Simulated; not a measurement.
# Bands of EuS along high-symmetry lines by spin

EuS (space group Fm3̄m, No. 225), a = 5.957 Å. A PBEsol+U calculation by the program (a plane-wave cutoff of 420 eV and 8 × 8 × 8 k-points). The cell of 2 atoms carries a moment of 7.00 μB. Zero is the Fermi level, the same for both spins.

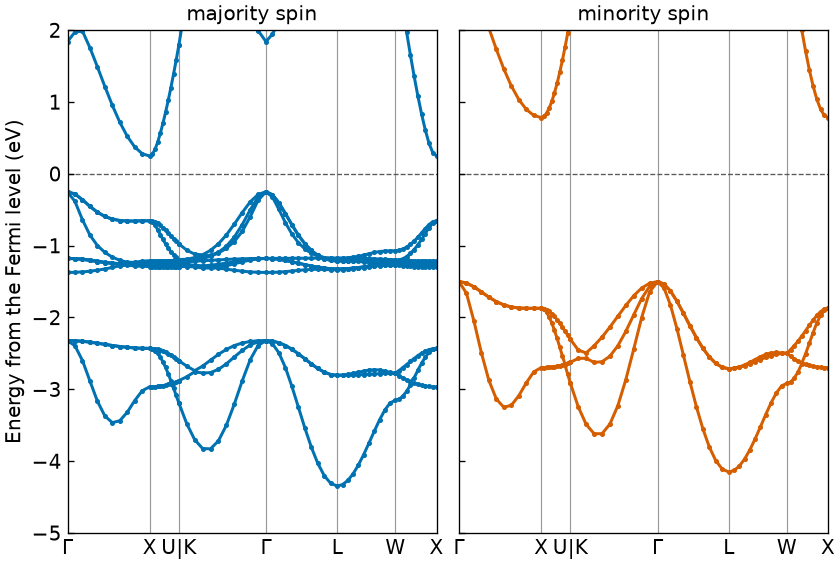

The majority spin has a gap of 0.50 eV at the Fermi level on these lines, from −0.25 to 0.25 eV. The minority spin has a gap of 2.28 eV at the Fermi level on these lines, from −1.50 to 0.78 eV. The bands are those of this one magnetic state; whether another order of the moments lies lower isn't tested here.

Measured cost: 6 s on 4 threads of Arm Neoverse V2, shared host (SCF, bands and DOS, PBEsol+U, spin-polarised, EuS, 2 atoms, k-mesh 8×8×8, cutoff 420 eV, dense mesh 12×12×12).
